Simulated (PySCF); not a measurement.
SiCl$_{3}$: polarizability calculation

The run: polarizability calculation of SiCl$_{3}$, multiplicity 2, SMILES Cl[Si](Cl)Cl. Method and program: BLYP/cc-pCVDZ, UKS (PySCF 2.14.0).

The geometry comes from this level: PBE0-D4/def2-TZVP.

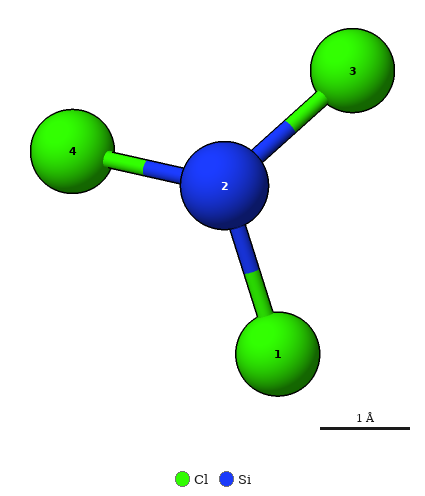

Figure 1. The input geometry (ball-and-stick view, seen at a tilt; atoms are numbered from 1 in the order of the input). Bond lengths as drawn: Cl–Si 2.04 Å.

### Key numbers

- outcome: converged
- total energy: −1670.200324 hartree
- basis functions: 108
- ⟨S²⟩: 0.751
- dipole moment: 0.49 D
- hardware: 1 thread of Arm Neoverse V1, 24 GiB of memory available, shared host
- wall time: 2.5 min
- peak memory: 0.69 GiB

Also noted for this run: the logged alpha LUMO, the gap or both are in doubt.

### The input (job.py)
```python
import numpy
from pyscf import gto, dft
from pyscf.prop.polarizability import uks

system = gto.M(
    atom='mol.xyz',
    verbose=4,
    charge=0,
    max_memory=1860,
    spin=1,
    basis='cc-pcvdz',
)

myscf = dft.UKS(system)
myscf.xc = 'blyp'
myscf.conv_tol = 1e-10
myscf.grids.level = 4
myscf.kernel()
if not myscf.converged:
    myscf = myscf.newton().run(myscf.mo_coeff, myscf.mo_occ)

energy = myscf.e_tot
print('Final energy', energy)
pol = uks.Polarizability(myscf)
alpha = pol.polarizability()
print('isotropic polarizability %.4f bohr^3' % (numpy.trace(alpha) / 3))
alpha_w = pol.polarizability_with_freq(freq=0.0774)
```

### File mol.xyz
```
4

Cl    -1.524800    -0.591600     1.030100
Si     0.116100     0.389400     0.310600
Cl     1.694700    -0.903800     0.219000
Cl    -0.286000     1.105900    -1.559700
```

Run as:
```bash
OMP_NUM_THREADS=1 python job.py
```

### What the program printed
```
PySCF version 2.14.0

[INPUT] num. atoms = 4
[INPUT] num. electrons = 65
[INPUT] charge = 0
[INPUT] spin (= nelec alpha-beta = 2S) = 1
[INPUT] symmetry False subgroup None
[INPUT] Mole.unit = angstrom
[INPUT] Symbol           X                Y                Z      unit          X                Y                Z       unit  Magmom
[INPUT]  1 Cl    -1.524800000000  -0.591600000000   1.030100000000 AA   -2.881454394737  -1.117961975293   1.946606880914 Bohr   0.0
[INPUT]  2 Si     0.116100000000   0.389400000000   0.310600000000 AA    0.219397203062   0.735859352906   0.586948934290 Bohr   0.0
[INPUT]  3 Cl     1.694700000000  -0.903800000000   0.219000000000 AA    3.202518863300  -1.707934471382   0.413850021280 Bohr   0.0
[INPUT]  4 Cl    -0.286000000000   1.105900000000  -1.559700000000 AA   -0.540461671626   2.089848121157  -2.947405836484 Bohr   0.0

nuclear repulsion = 322.527487261219
number of shells = 32
number of NR pGTOs = 200
number of NR cGTOs = 108
basis = cc-pcvdz
ecp = {}

******** <class 'pyscf.dft.uks.UKS'> ********
method = UKS
initial guess = minao
damping factor = 0
level_shift factor = 0
DIIS = <class 'pyscf.scf.diis.CDIIS'>
diis_start_cycle = 1
diis_space = 8
diis_damp = 0
SCF conv_tol = 1e-10
SCF conv_tol_grad = None
SCF max_cycles = 50
direct_scf = True
direct_scf_tol = 1e-13
number electrons alpha = 33  beta = 32
XC library pyscf.dft.libxc version 7.0.0
    S. Lehtola, C. Steigemann, M. J.T. Oliveira, and M. A.L. Marques.,  SoftwareX 7, 1–5 (2018)
XC functionals = blyp
    A. D. Becke.,  Phys. Rev. A 38, 3098 (1988)
    C. Lee, W. Yang, and R. G. Parr.,  Phys. Rev. B 37, 785 (1988)
    B. Miehlich, A. Savin, H. Stoll, and H. Preuss.,  Chem. Phys. Lett. 157, 200 (1989)
radial grids:
    Treutler-Ahlrichs [JCP 102, 346 (1995); DOI:10.1063/1.469408] (M4) radial grids

becke partition: Becke, JCP 88, 2547 (1988); DOI:10.1063/1.454033
pruning grids: <function nwchem_prune>
grids dens level: 4
symmetrized grids: False
atomic radii adjust function: <function treutler_atomic_radii_adjust>
small_rho_cutoff = 0
Set gradient conv threshold to 1e-05
tot grids = 114992
init E= -1670.58330841559
  alpha nocc = 33  HOMO = -0.178495659873022  LUMO = -0.0231844247915802
  beta  nocc = 32  HOMO = -0.325048332017003  LUMO = -0.178495659873025

WARN: HOMO -0.178495659873022 >= LUMO -0.178495659873025

cycle= 1 E= -1670.14453645202  delta_E= 0.439  |g|= 0.315  |ddm|= 1.47
  alpha nocc = 33  HOMO = -0.220057125660414  LUMO = -0.0274354067958777
  beta  nocc = 32  HOMO = -0.245656723544467  LUMO = -0.182398991316521
  HOMO = -0.22005712566  LUMO = -0.182398991317  gap/eV = 1.02473
cycle= 2 E= -1670.00464944563  delta_E= 0.14  |g|= 0.609  |ddm|= 0.866
  alpha nocc = 33  HOMO = -0.194908511933036  LUMO = -0.011522099473396
  beta  nocc = 32  HOMO = -0.274976606954583  LUMO = -0.151195941115311
  HOMO = -0.194908511933  LUMO = -0.151195941115  gap/eV = 1.18948
cycle= 3 E= -1670.19887098262  delta_E= -0.194  |g|= 0.0567  |ddm|= 0.543
  alpha nocc = 33  HOMO = -0.207075793218657  LUMO = -0.0215878074674514
  beta  nocc = 32  HOMO = -0.284673592937901  LUMO = -0.161182410502054
  HOMO = -0.207075793219  LUMO = -0.161182410502  gap/eV = 1.24882
cycle= 4 E= -1670.20002338182  delta_E= -0.00115  |g|= 0.0262  |ddm|= 0.07
  alpha nocc = 33  HOMO = -0.204424329925164  LUMO = -0.0178756719155402
  beta  nocc = 32  HOMO = -0.282132979899755  LUMO = -0.157441727531673
  HOMO = -0.204424329925  LUMO = -0.157441727532  gap/eV = 1.27846
cycle= 5 E= -1670.20032179601  delta_E= -0.000298  |g|= 0.00222  |ddm|= 0.0214
  alpha nocc = 33  HOMO = -0.204464625551417  LUMO = -0.0182359150968736
  beta  nocc = 32  HOMO = -0.282351209190346  LUMO = -0.157000090634654
  HOMO = -0.204464625551  LUMO = -0.157000090635  gap/eV = 1.29158
cycle= 6 E= -1670.20032326668  delta_E= -1.47e-06  |g|= 0.00112  |ddm|= 0.00264
  alpha nocc = 33  HOMO = -0.20453500511427  LUMO = -0.018125466782287
  beta  nocc = 32  HOMO = -0.282279321685478  LUMO = -0.156971430841857
  HOMO = -0.204535005114  LUMO = -0.156971430842  gap/eV = 1.29427
cycle= 7 E= -1670.20032384511  delta_E= -5.78e-07  |g|= 0.000189  |ddm|= 0.000933
  alpha nocc = 33  HOMO = -0.204558558565815  LUMO = -0.0181265141075606
  beta  nocc = 32  HOMO = -0.282266673209546  LUMO = -0.156958311290119
  HOMO = -0.204558558566  LUMO = -0.15695831129  gap/eV = 1.29527
cycle= 8 E= -1670.20032386318  delta_E= -1.81e-08  |g|= 2.36e-05  |ddm|= 0.000257
  alpha nocc = 33  HOMO = -0.204561289562534  LUMO = -0.018126420707862
  beta  nocc = 32  HOMO = -0.28226705188558  LUMO = -0.156954482653131
  HOMO = -0.204561289563  LUMO = -0.156954482653  gap/eV = 1.29545
cycle= 9 E= -1670.20032386339  delta_E= -2.09e-10  |g|= 7.3e-06  |ddm|= 3.12e-05
  alpha nocc = 33  HOMO = -0.204560686160889  LUMO = -0.0181260910968568
  beta  nocc = 32  HOMO = -0.282266599888886  LUMO = -0.156953767631105
  HOMO = -0.204560686161  LUMO = -0.156953767631  gap/eV = 1.29545
cycle= 10 E= -1670.20032386341  delta_E= -1.82e-11  |g|= 3.76e-06  |ddm|= 1.1e-05
  alpha nocc = 33  HOMO = -0.204560745218426  LUMO = -0.0181260974274942
  beta  nocc = 32  HOMO = -0.282266433838263  LUMO = -0.156953811079386
  HOMO = -0.204560745218  LUMO = -0.156953811079  gap/eV = 1.29545
```

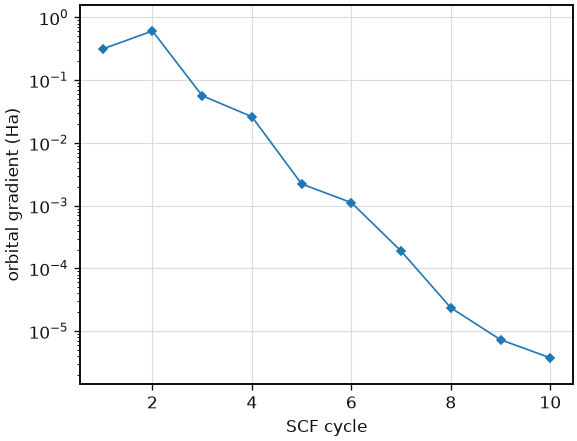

Figure 2. Convergence of the self-consistent field: orbital gradient against the SCF cycle. The residual falls almost steadily, with no more than small rises.

```
Extra cycle  E= -1670.20032386339  delta_E= 1.64e-11  |g|= 6.48e-06  |ddm|= 1.07e-05
converged SCF energy = -1670.20032386339  <S^2> = 0.75128554  2S+1 = 2.0012851
Final energy -1670.200323863395
Isotropic polarizability 52.5530526896
Polarizability anisotropy 10.9525440185
isotropic polarizability 52.5531 bohr^3
```
